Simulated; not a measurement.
# GeCO (singlet): PBE, BLYP, r2SCAN, B97M-V, PBE0, B3LYP, wB97M-V, B2PLYP over vertical spin and charge gaps, def2-QZVPP

Aim: run GeCO (singlet) with these functionals over vertical spin and charge gaps, and hold them against the top wave-function level at the same points.

Method: def2-QZVPP, all electrons in the functionals, frozen cores in the correlation of double hybrids and RPA; program: unnamed code, Gaussian basis.

The runs, in order: PBE, BLYP, r2SCAN, B97M-V, PBE0, B3LYP, wB97M-V, B2PLYP, at charge 0, singlet; charge 0, triplet; charge 1, doublet.

6 further runs of the same task are left out: 6 set aside as unsound or not needed.

### Step 1. The system

The geometry is a PBE0/def2-TZVP stationary point (not a proven minimum). No spin-orbit coupling is included. The filled d shell of Ge may be among the frozen orbitals whatever the setting's name suggests; the logs give the count.

3 atoms, charge 0, spin multiplicity 1.

Atoms are counted from 1 here; the program's logs count them from 0.

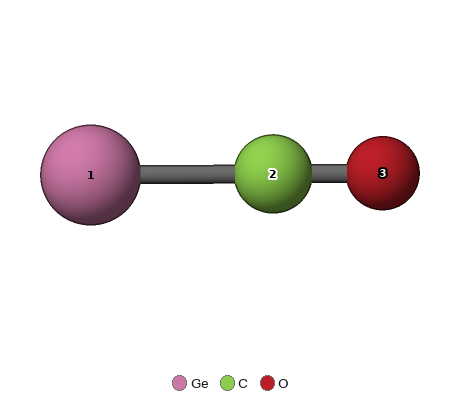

The geometry (germanium pink, carbon green, oxygen red); atoms are numbered from 1 in the order of the file.

No dispersion term is added; B97M-V, wB97M-V hold VV10 nonlocal correlation. B3LYP takes the VWN-RPA correlation.

The geometry shown and the zero of energy belong to the point charge 0, singlet. The yardstick, RCCSD(T), and other wave-function levels (R restricted, U unrestricted, valence and pair active spaces) come from earlier runs.

### Step 2. PBE, charge 0, singlet

The input, in.yaml:

```yaml
crystal:
  periodic: [false, false, false]
  atoms:
    - {symbol: Ge, position_ang: [0.000000, 0.000000, 1.665367]}
    - {symbol: C, position_ang: [0.000000, 0.000000, -0.256233]}
    - {symbol: O, position_ang: [0.000000, 0.000000, -1.409133]}
basis:
  gaussian: {orbitals: "def2-QZVPP.json"}
magnetization: {spin_polarized: true, initial_magnetization: 0}
hamiltonian: {xc: {name: PBE}}
output: {orbitals: {seedname: orbitals}}
```

Launch:

```bash
> dft run in.yaml --threads 1 --pin off --events-out ev --progress --plain --max-ram 2393MiB
```

The program printed:

```text
Functional definition: PBE
  name "PBE"
  cite "Perdew, Burke & Ernzerhof, Phys. Rev. Lett. 77, 3865 (1996) doi:10.1103/PhysRevLett.77.3865"
  parent pbe
  parameter kappa = 0.804
  parameter beta = 0.06672455060314922
  exchange = pbe_x(kappa = kappa, mu = beta*pi^2/3)
  correlation = pbe_c(beta = beta)
846 factors; their error is unknown
mean field evaluation 1: about -59580.4541 eV, gradient 4.7e1 eV
mean field evaluation 2: about -59437.4089 eV, gradient 1.5e2 eV
mean field evaluation 4: about -59585.3922 eV, gradient 4.0e1 eV
mean field evaluation 8: about -59590.6957 eV, gradient 5.2e0 eV
mean field evaluation 16: about -59590.7927 eV, gradient 1.5e-3 eV
mean field evaluation 32: about -59586.1564 eV, gradient 3.7e1 eV
mean field evaluation 64: about -59590.6594 eV, gradient 5.7e0 eV
mean field evaluation 96: about -59591.4189 eV, gradient 1.5e-5 eV
mean field -59591.41894202 eV, -2189.9442536049 hartree, gradient 1.5e-5 eV, S^2 1.004532; 7 other end points of the search recorded, 0 dependent functions left out
reference -59591.41897385 eV, -2189.9442547744 hartree; 23, 23 occupied and 180, 180 virtual orbitals, 846 factors
Total energy: -59591.41897385 eV, -2189.9442547744 hartree
```

Run time: 30 s. Hardware: 1 thread of Arm Neoverse V1, shared host; peak memory 0.44 GiB.

From the report: ⟨S²⟩ of the determinant 1.005 (pure singlet: 0.00). The determinant is far from a pure spin state, so its energy mixes those of several spin states (harmless only where they are near-degenerate, as at dissociation).

### Step 3. PBE, charge 0, triplet

in.yaml: that of step 2 with these lines changed.

```diff
@@ -8,3 +8,3 @@
   gaussian: {orbitals: "def2-QZVPP.json"}
-magnetization: {spin_polarized: true, initial_magnetization: 0}
+magnetization: {spin_polarized: true, initial_magnetization: 2}
 hamiltonian: {xc: {name: PBE}}
```

Launched as before.

The program printed:

```text
Functional definition: PBE
  name "PBE"
  cite "Perdew, Burke & Ernzerhof, Phys. Rev. Lett. 77, 3865 (1996) doi:10.1103/PhysRevLett.77.3865"
  parent pbe
  parameter kappa = 0.804
  parameter beta = 0.06672455060314922
  exchange = pbe_x(kappa = kappa, mu = beta*pi^2/3)
  correlation = pbe_c(beta = beta)
846 factors; their error is unknown
mean field evaluation 1: about -59580.7086 eV, gradient 4.8e1 eV
mean field evaluation 2: about -59428.6889 eV, gradient 1.6e2 eV
mean field evaluation 4: about -59585.6566 eV, gradient 4.2e1 eV
mean field evaluation 8: about -59591.6324 eV, gradient 1.5e-1 eV
mean field evaluation 16: about -59591.6226 eV, gradient 7.2e-5 eV
mean field -59591.62259193 eV, -2189.9517376009 hartree, gradient 6.1e-6 eV, S^2 2.003729; 0 other end points of the search recorded, 0 dependent functions left out
reference -59591.62262560 eV, -2189.9517388383 hartree; 24, 22 occupied and 179, 181 virtual orbitals, 846 factors
Total energy: -59591.62262560 eV, -2189.9517388383 hartree
```

Wall time 5.5 s (1 thread of Arm Neoverse V1, shared host).

From the report: ⟨S²⟩ of the determinant 2.004 (pure triplet: 2.00).

From charge 0, singlet: -19.6 kJ/mol.

### Step 4. PBE, charge 1, doublet

in.yaml: that of step 3 with these lines changed.

```diff
@@ -8,3 +8,4 @@
   gaussian: {orbitals: "def2-QZVPP.json"}
-magnetization: {spin_polarized: true, initial_magnetization: 2}
+total_charge: 1
+magnetization: {spin_polarized: true, initial_magnetization: 1}
 hamiltonian: {xc: {name: PBE}}
```

Same command.

The program printed:

```text
Functional definition: PBE
  name "PBE"
  cite "Perdew, Burke & Ernzerhof, Phys. Rev. Lett. 77, 3865 (1996) doi:10.1103/PhysRevLett.77.3865"
  parent pbe
  parameter kappa = 0.804
  parameter beta = 0.06672455060314922
  exchange = pbe_x(kappa = kappa, mu = beta*pi^2/3)
  correlation = pbe_c(beta = beta)
846 factors; their error is unknown
mean field evaluation 1: about -59507.9684 eV, gradient 1.1e2 eV
mean field evaluation 2: about -58693.1259 eV, gradient 2.2e2 eV
mean field evaluation 4: about -59544.1534 eV, gradient 1.0e2 eV
mean field evaluation 8: about -59583.2315 eV, gradient 1.0e0 eV
mean field evaluation 16: about -59583.2251 eV, gradient 3.9e-4 eV
mean field evaluation 32: about -59583.2251 eV, gradient 7.8e-2 eV
mean field -59583.22513603 eV, -2189.6431367886 hartree, gradient 7.4e-5 eV, S^2 0.752052; 3 other end points of the search recorded, 0 dependent functions left out
reference -59583.22517313 eV, -2189.6431381520 hartree; 23, 22 occupied and 180, 181 virtual orbitals, 846 factors
Total energy: -59583.22517313 eV, -2189.6431381520 hartree
```

It took 15 s on 1 thread of Arm Neoverse V1, shared host; peak memory 0.38 GiB.

From the report: ⟨S²⟩ of the determinant 0.752 (pure doublet: 0.75).

From charge 0, singlet: +790.6 kJ/mol.

### Step 5. BLYP, charge 0, singlet

in.yaml: that of step 4 with these lines changed.

```diff
@@ -8,5 +8,3 @@
   gaussian: {orbitals: "def2-QZVPP.json"}
-total_charge: 1
-magnetization: {spin_polarized: true, initial_magnetization: 1}
-hamiltonian: {xc: {name: PBE}}
-output: {orbitals: {seedname: orbitals}}
+magnetization: {spin_polarized: true, initial_magnetization: 0}
+hamiltonian: {xc: {name: BLYP}}
```

Same command.

The program printed, shortened:

```text
Functional definition: BLYP
  name "BLYP"
  cite "Becke, Phys. Rev. A 38, 3098 (1988) doi:10.1103/PhysRevA.38.3098"
  cite "Lee, Yang & Parr, Phys. Rev. B 37, 785 (1988) doi:10.1103/PhysRevB.37.785"
[...]
846 factors; their error is unknown
[...]
mean field -59604.73159279 eV, -2190.4334844968 hartree, gradient 1.5e-5 eV, S^2 1.003117; 7 other end points of the search recorded, 0 dependent functions left out
reference -59604.73184860 eV, -2190.4334938977 hartree; 23, 23 occupied and 180, 180 virtual orbitals, 846 factors
Total energy: -59604.73184860 eV, -2190.4334938977 hartree
```

It took 27 s on 1 thread of Arm Neoverse V1, shared host; peak memory 0.44 GiB.

From the report: ⟨S²⟩ of the determinant 1.003 (pure singlet: 0.00). The determinant is far from a pure spin state, so its energy mixes those of several spin states (harmless only where they are near-degenerate, as at dissociation).

### Step 6. BLYP, charge 0, triplet

in.yaml: that of step 5 with these lines changed.

```diff
@@ -8,3 +8,3 @@
   gaussian: {orbitals: "def2-QZVPP.json"}
-magnetization: {spin_polarized: true, initial_magnetization: 0}
+magnetization: {spin_polarized: true, initial_magnetization: 2}
 hamiltonian: {xc: {name: BLYP}}
```

Same command.

The program printed:

```text
Functional definition: BLYP
  name "BLYP"
  cite "Becke, Phys. Rev. A 38, 3098 (1988) doi:10.1103/PhysRevA.38.3098"
  cite "Lee, Yang & Parr, Phys. Rev. B 37, 785 (1988) doi:10.1103/PhysRevB.37.785"
  parameter beta = 0.0042
  parameter a = 0.04918
  parameter b = 0.132
  parameter c = 0.2533
  parameter d = 0.349
  exchange = b88_x(beta = beta)
  correlation = lyp_c(a = a, b = b, c = c, d = d)
846 factors; their error is unknown
mean field evaluation 1: about -59592.8198 eV, gradient 5.1e1 eV
mean field evaluation 2: about -59411.1495 eV, gradient 1.7e2 eV
mean field evaluation 4: about -59597.7874 eV, gradient 4.6e1 eV
mean field evaluation 8: about -59604.8863 eV, gradient 1.3e-1 eV
mean field evaluation 16: about -59604.8769 eV, gradient 3.4e-4 eV
mean field -59604.87688194 eV, -2190.4388237748 hartree, gradient 8.7e-6 eV, S^2 2.002620; 0 other end points of the search recorded, 0 dependent functions left out
reference -59604.87713892 eV, -2190.4388332185 hartree; 24, 22 occupied and 179, 181 virtual orbitals, 846 factors
Total energy: -59604.87713892 eV, -2190.4388332185 hartree
```

It took 6 s on 1 thread of Arm Neoverse V1, shared host.

From the report: ⟨S²⟩ of the determinant 2.003 (pure triplet: 2.00).

From charge 0, singlet: -14.0 kJ/mol.

### Step 7. BLYP, charge 1, doublet

in.yaml: that of step 6 with these lines changed.

```diff
@@ -8,3 +8,4 @@
   gaussian: {orbitals: "def2-QZVPP.json"}
-magnetization: {spin_polarized: true, initial_magnetization: 2}
+total_charge: 1
+magnetization: {spin_polarized: true, initial_magnetization: 1}
 hamiltonian: {xc: {name: BLYP}}
```

Launched as before.

The program printed:

```text
Functional definition: BLYP
  name "BLYP"
  cite "Becke, Phys. Rev. A 38, 3098 (1988) doi:10.1103/PhysRevA.38.3098"
  cite "Lee, Yang & Parr, Phys. Rev. B 37, 785 (1988) doi:10.1103/PhysRevB.37.785"
  parameter beta = 0.0042
  parameter a = 0.04918
  parameter b = 0.132
  parameter c = 0.2533
  parameter d = 0.349
  exchange = b88_x(beta = beta)
  correlation = lyp_c(a = a, b = b, c = c, d = d)
846 factors; their error is unknown
mean field evaluation 1: about -59518.5638 eV, gradient 1.1e2 eV
mean field evaluation 2: about -58696.4678 eV, gradient 2.2e2 eV
mean field evaluation 4: about -59554.0825 eV, gradient 1.1e2 eV
mean field evaluation 8: about -59596.6953 eV, gradient 8.5e-1 eV
mean field evaluation 16: about -59596.6870 eV, gradient 1.5e-3 eV
mean field evaluation 32: about -59596.6208 eV, gradient 3.7e0 eV
mean field -59596.68698919 eV, -2190.1378507674 hartree, gradient 9.6e-6 eV, S^2 0.751478; 3 other end points of the search recorded, 0 dependent functions left out
reference -59596.68725239 eV, -2190.1378604399 hartree; 23, 22 occupied and 180, 181 virtual orbitals, 846 factors
Total energy: -59596.68725239 eV, -2190.1378604399 hartree
```

Run time: 16 s. Hardware: 1 thread of Arm Neoverse V1, shared host; peak memory 0.38 GiB.

From the report: ⟨S²⟩ of the determinant 0.751 (pure doublet: 0.75).

From charge 0, singlet: +776.2 kJ/mol.

### Step 8. r2SCAN, charge 0, singlet

in.yaml: that of step 7 with these lines changed.

```diff
@@ -8,4 +8,3 @@
   gaussian: {orbitals: "def2-QZVPP.json"}
-total_charge: 1
-magnetization: {spin_polarized: true, initial_magnetization: 1}
-hamiltonian: {xc: {name: BLYP}}
+magnetization: {spin_polarized: true, initial_magnetization: 0}
+hamiltonian: {xc: {name: r2SCAN}}
```

The command is unchanged.

The program printed, shortened:

```text
Functional definition: r2SCAN
  name "r2SCAN"
  cite "Furness, Kaplan, Ning, Perdew & Sun, J. Phys. Chem. Lett. 11, 8208 (2020) doi:10.1021/acs.jpclett.0c02405"
  cite "Furness, Kaplan, Ning, Perdew & Sun, J. Phys. Chem. Lett. 11, 9248 (2020) doi:10.1021/acs.jpclett.0c03077"
  parent r2scan
[...]
846 factors; their error is unknown
[...]
mean field -59601.30005247 eV, -2190.3073777163 hartree, gradient 2.5e-5 eV, S^2 1.010740; 7 other end points of the search recorded, 0 dependent functions left out
reference -59601.30006616 eV, -2190.3073782194 hartree; 23, 23 occupied and 180, 180 virtual orbitals, 846 factors
Total energy: -59601.30006616 eV, -2190.3073782194 hartree
```

It took 74 s on 1 thread of Arm Neoverse V1, shared host; peak memory 0.51 GiB.

From the report: ⟨S²⟩ of the determinant 1.011 (pure singlet: 0.00). The determinant is far from a pure spin state, so its energy mixes those of several spin states (harmless only where they are near-degenerate, as at dissociation).

### Step 9. r2SCAN, charge 0, triplet

in.yaml: that of step 8 with these lines changed.

```diff
@@ -8,3 +8,3 @@
   gaussian: {orbitals: "def2-QZVPP.json"}
-magnetization: {spin_polarized: true, initial_magnetization: 0}
+magnetization: {spin_polarized: true, initial_magnetization: 2}
 hamiltonian: {xc: {name: r2SCAN}}
```

Same command.

The program printed:

```text
Functional definition: r2SCAN
  name "r2SCAN"
  cite "Furness, Kaplan, Ning, Perdew & Sun, J. Phys. Chem. Lett. 11, 8208 (2020) doi:10.1021/acs.jpclett.0c02405"
  cite "Furness, Kaplan, Ning, Perdew & Sun, J. Phys. Chem. Lett. 11, 9248 (2020) doi:10.1021/acs.jpclett.0c03077"
  parent r2scan
  parameter k0 = 0.174
  parameter k1 = 0.065
  parameter a1 = 4.9479
  exchange = r2scan_x(k0 = k0, k1 = k1, a1 = a1)
  correlation = r2scan_c
846 factors; their error is unknown
mean field evaluation 1: about -59592.8754 eV, gradient 4.2e1 eV
mean field evaluation 2: about -59480.8445 eV, gradient 1.3e2 eV
mean field evaluation 4: about -59598.8458 eV, gradient 2.7e1 eV
mean field evaluation 8: about -59601.4803 eV, gradient 1.3e-1 eV
mean field evaluation 16: about -59601.4747 eV, gradient 1.9e-3 eV
mean field -59601.47471094 eV, -2190.3137962965 hartree, gradient 2.8e-5 eV, S^2 2.009771; 0 other end points of the search recorded, 0 dependent functions left out
reference -59601.47472464 eV, -2190.3137968001 hartree; 24, 22 occupied and 179, 181 virtual orbitals, 846 factors
Total energy: -59601.47472464 eV, -2190.3137968001 hartree
```

Run time: 14 s. Hardware: 1 thread of Arm Neoverse V1, shared host; peak memory 0.27 GiB.

From the report: ⟨S²⟩ of the determinant 2.010 (pure triplet: 2.00).

From charge 0, singlet: -16.9 kJ/mol.

### Step 10. r2SCAN, charge 1, doublet

in.yaml: that of step 9 with these lines changed.

```diff
@@ -8,3 +8,4 @@
   gaussian: {orbitals: "def2-QZVPP.json"}
-magnetization: {spin_polarized: true, initial_magnetization: 2}
+total_charge: 1
+magnetization: {spin_polarized: true, initial_magnetization: 1}
 hamiltonian: {xc: {name: r2SCAN}}
```

Launched as before.

The program printed, shortened:

```text
Functional definition: r2SCAN
  name "r2SCAN"
  cite "Furness, Kaplan, Ning, Perdew & Sun, J. Phys. Chem. Lett. 11, 8208 (2020) doi:10.1021/acs.jpclett.0c02405"
  cite "Furness, Kaplan, Ning, Perdew & Sun, J. Phys. Chem. Lett. 11, 9248 (2020) doi:10.1021/acs.jpclett.0c03077"
  parent r2scan
[...]
846 factors; their error is unknown
[...]
mean field -59592.89790213 eV, -2189.9986043863 hartree, gradient 5.6e-5 eV, S^2 0.755239; 4 other end points of the search recorded, 0 dependent functions left out
reference -59592.89791645 eV, -2189.9986049127 hartree; 23, 22 occupied and 180, 181 virtual orbitals, 846 factors
Total energy: -59592.89791645 eV, -2189.9986049127 hartree
```

Run time: 36 s. Hardware: 1 thread of Arm Neoverse V1, shared host; peak memory 0.43 GiB.

From the report: ⟨S²⟩ of the determinant 0.755 (pure doublet: 0.75).

From charge 0, singlet: +810.7 kJ/mol.

### Step 11. B97M-V, charge 0, singlet

in.yaml: that of step 10 with these lines changed.

```diff
@@ -8,4 +8,3 @@
   gaussian: {orbitals: "def2-QZVPP.json"}
-total_charge: 1
-magnetization: {spin_polarized: true, initial_magnetization: 1}
-hamiltonian: {xc: {name: r2SCAN}}
+magnetization: {spin_polarized: true, initial_magnetization: 0}
+hamiltonian: {xc: {name: B97M-V}}
```

The command is unchanged.

The program printed, shortened:

```text
Functional definition: B97M-V
  name "B97M-V"
  cite "Mardirossian & Head-Gordon, J. Chem. Phys. 142, 074111 (2015) doi:10.1063/1.4907719"
  cite "Becke, J. Chem. Phys. 107, 8554 (1997) doi:10.1063/1.475007"
  cite "Vydrov & Van Voorhis, J. Chem. Phys. 133, 244103 (2010) doi:10.1063/1.3521275"
  # Of w^i u^j: cxij and so on, Table III.
[...]
  gx(w, u) = cx00 + cx01*u + cx02*u^2 + (cx10 + cx11*u)*w
  gss(w, u) = css00 + css02*u^2 + css10*w + (css32*w^3 + css42*w^4)*u^2
  gos(w, u) = cos00 + cos01*u + cos03*u^3 + cos10*w + cos32*w^3*u^2
[...]
      + integral(e_c_pw_mod_opposite_spin*gos(b97_w_opposite, b97_u_opposite)) + vv10(b, c)
846 factors; their error is unknown
[...]
mean field -59591.60973026 eV, -2189.9512649433 hartree, gradient 1.7e-5 eV, S^2 1.006460; 7 other end points of the search recorded, 0 dependent functions left out
reference -59591.60977657 eV, -2189.9512666452 hartree; 23, 23 occupied and 180, 180 virtual orbitals, 846 factors
Total energy: -59591.60977657 eV, -2189.9512666452 hartree
```

Wall time 93 s (1 thread of Arm Neoverse V1, shared host); peak memory 0.53 GiB.

From the report: ⟨S²⟩ of the determinant 1.006 (pure singlet: 0.00). The determinant is far from a pure spin state, so its energy mixes those of several spin states (harmless only where they are near-degenerate, as at dissociation).

### Step 12. B97M-V, charge 0, triplet

in.yaml: that of step 11 with these lines changed.

```diff
@@ -8,3 +8,3 @@
   gaussian: {orbitals: "def2-QZVPP.json"}
-magnetization: {spin_polarized: true, initial_magnetization: 0}
+magnetization: {spin_polarized: true, initial_magnetization: 2}
 hamiltonian: {xc: {name: B97M-V}}
```

The command is unchanged.

The program printed, shortened:

```text
Functional definition: B97M-V
  name "B97M-V"
  cite "Mardirossian & Head-Gordon, J. Chem. Phys. 142, 074111 (2015) doi:10.1063/1.4907719"
  cite "Becke, J. Chem. Phys. 107, 8554 (1997) doi:10.1063/1.475007"
  cite "Vydrov & Van Voorhis, J. Chem. Phys. 133, 244103 (2010) doi:10.1063/1.3521275"
  # Of w^i u^j: cxij and so on, Table III.
[...]
  gx(w, u) = cx00 + cx01*u + cx02*u^2 + (cx10 + cx11*u)*w
  gss(w, u) = css00 + css02*u^2 + css10*w + (css32*w^3 + css42*w^4)*u^2
  gos(w, u) = cos00 + cos01*u + cos03*u^3 + cos10*w + cos32*w^3*u^2
[...]
      + integral(e_c_pw_mod_opposite_spin*gos(b97_w_opposite, b97_u_opposite)) + vv10(b, c)
846 factors; their error is unknown
[...]
mean field -59591.81701485 eV, -2189.9588825114 hartree, gradient 3.4e-5 eV, S^2 2.006362; 0 other end points of the search recorded, 0 dependent functions left out
reference -59591.81706344 eV, -2189.9588842970 hartree; 24, 22 occupied and 179, 181 virtual orbitals, 846 factors
Total energy: -59591.81706344 eV, -2189.9588842970 hartree
```

Run time: 18 s. Hardware: 1 thread of Arm Neoverse V1, shared host; peak memory 0.33 GiB.

From the report: ⟨S²⟩ of the determinant 2.006 (pure triplet: 2.00).

From charge 0, singlet: -20.0 kJ/mol.

### Step 13. B97M-V, charge 1, doublet

in.yaml: that of step 12 with these lines changed.

```diff
@@ -8,3 +8,4 @@
   gaussian: {orbitals: "def2-QZVPP.json"}
-magnetization: {spin_polarized: true, initial_magnetization: 2}
+total_charge: 1
+magnetization: {spin_polarized: true, initial_magnetization: 1}
 hamiltonian: {xc: {name: B97M-V}}
```

The command is unchanged.

The program printed, shortened:

```text
Functional definition: B97M-V
  name "B97M-V"
  cite "Mardirossian & Head-Gordon, J. Chem. Phys. 142, 074111 (2015) doi:10.1063/1.4907719"
  cite "Becke, J. Chem. Phys. 107, 8554 (1997) doi:10.1063/1.475007"
  cite "Vydrov & Van Voorhis, J. Chem. Phys. 133, 244103 (2010) doi:10.1063/1.3521275"
  # Of w^i u^j: cxij and so on, Table III.
[...]
  gx(w, u) = cx00 + cx01*u + cx02*u^2 + (cx10 + cx11*u)*w
  gss(w, u) = css00 + css02*u^2 + css10*w + (css32*w^3 + css42*w^4)*u^2
  gos(w, u) = cos00 + cos01*u + cos03*u^3 + cos10*w + cos32*w^3*u^2
[...]
      + integral(e_c_pw_mod_opposite_spin*gos(b97_w_opposite, b97_u_opposite)) + vv10(b, c)
846 factors; their error is unknown
[...]
mean field -59583.49941922 eV, -2189.6532165100 hartree, gradient 4.3e-5 eV, S^2 0.753115; 4 other end points of the search recorded, 0 dependent functions left out
reference -59583.49947259 eV, -2189.6532184712 hartree; 23, 22 occupied and 180, 181 virtual orbitals, 846 factors
Total energy: -59583.49947259 eV, -2189.6532184712 hartree
```

Run time: 52 s. Hardware: 1 thread of Arm Neoverse V1, shared host; peak memory 0.49 GiB.

From the report: ⟨S²⟩ of the determinant 0.753 (pure doublet: 0.75).

From charge 0, singlet: +782.5 kJ/mol.

### Step 14. PBE0, charge 0, singlet

in.yaml: that of step 13 with these lines changed.

```diff
@@ -8,4 +8,4 @@
   gaussian: {orbitals: "def2-QZVPP.json"}
-total_charge: 1
-magnetization: {spin_polarized: true, initial_magnetization: 1}
-hamiltonian: {xc: {name: B97M-V}}
+magnetization: {spin_polarized: true, initial_magnetization: 0}
+hamiltonian: {xc: {name: PBE0}}
+output: {orbitals: {seedname: orbitals}}
```

The command is unchanged.

The program printed, shortened:

```text
Functional definition: PBE0
  name "PBE0"
  cite "Adamo & Barone, J. Chem. Phys. 110, 6158 (1999) doi:10.1063/1.478522"
  cite "Perdew, Burke & Ernzerhof, Phys. Rev. Lett. 77, 3865 (1996) doi:10.1103/PhysRevLett.77.3865"
  parent pbe
[...]
893 factors; their error is unknown
[...]
mean field -59592.42361839 eV, -2189.9811747804 hartree, gradient 2.2e-5 eV, S^2 1.007474; 6 other end points of the search recorded, 0 dependent functions left out
reference -59592.42364202 eV, -2189.9811756488 hartree; 23, 23 occupied and 180, 180 virtual orbitals, 893 factors
Total energy: -59592.42364202 eV, -2189.9811756488 hartree
```

It took 44 s on 1 thread of Arm Neoverse V1, shared host; peak memory 0.49 GiB.

From the report: ⟨S²⟩ of the determinant 1.007 (pure singlet: 0.00). The determinant is far from a pure spin state, so its energy mixes those of several spin states (harmless only where they are near-degenerate, as at dissociation).

[end of part 1 of 2]
